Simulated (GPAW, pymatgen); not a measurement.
# The cell of Ti by three functionals, against the measured one

Titanium in the hexagonal space group P6₃/mmc, a = 2.950 Å and c = 4.686 Å, as measured (Acta Geologica Sinica 87, 1275 (2013)). The cell and the atoms were relaxed at zero pressure with three functionals in GPAW.

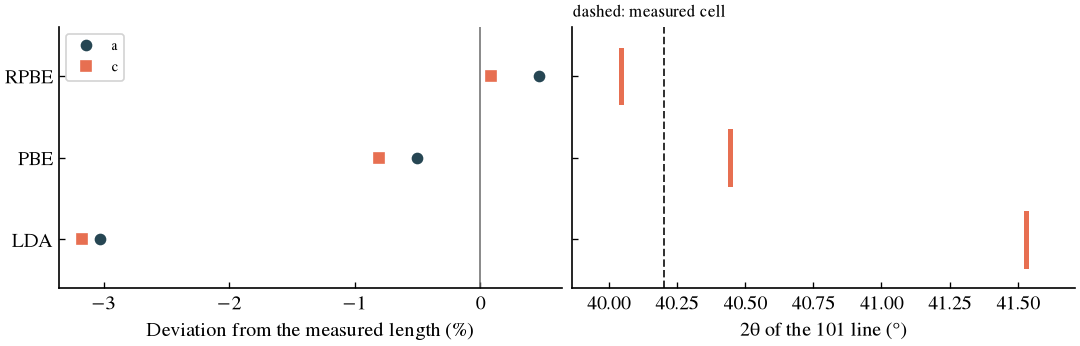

The volume deviates by −9.0 % with LDA, the smallest cell, to +1.0 % with RPBE, the largest. In a powder pattern that matters: with Cu Kα radiation (1.5418 Å) the (101) line stands at 40.20° for the measured cell and between 40.05° and 41.53° for the computed ones. The computed cells leave out thermal expansion and zero-point motion, which usually make a real cell slightly larger; the temperature of the measurement isn't recorded.

| functional | a (Å) | c (Å) | volume (%) |
| --- | --- | --- | --- |
| measured | 2.950 | 4.686 |  |
| LDA | 2.861 | 4.537 | −9.0 |
| PBE | 2.935 | 4.648 | −1.8 |
| RPBE | 2.964 | 4.690 | +1.0 |

What the underlying runs cost (Ti), on shared hosts:

| program | run | level | atoms | k-mesh | cutoff | hardware | wall time |
| --- | --- | --- | --- | --- | --- | --- | --- |
| pymatgen | X-ray powder pattern | – | – | – | – | 4 threads of Arm Neoverse V1 | 1.4 s |
| GPAW | relaxation | LDA | 2 | 13×13×7 | 700 eV | 4 MPI ranks of Arm Neoverse V1 | 56 s |
| GPAW | relaxation | PBE | 2 | 13×13×7 | 700 eV | 4 MPI ranks of Arm Neoverse V1 | 67 s |
| GPAW | relaxation | RPBE | 2 | 13×13×7 | 700 eV | 4 MPI ranks of Arm Neoverse V1 | 59 s |
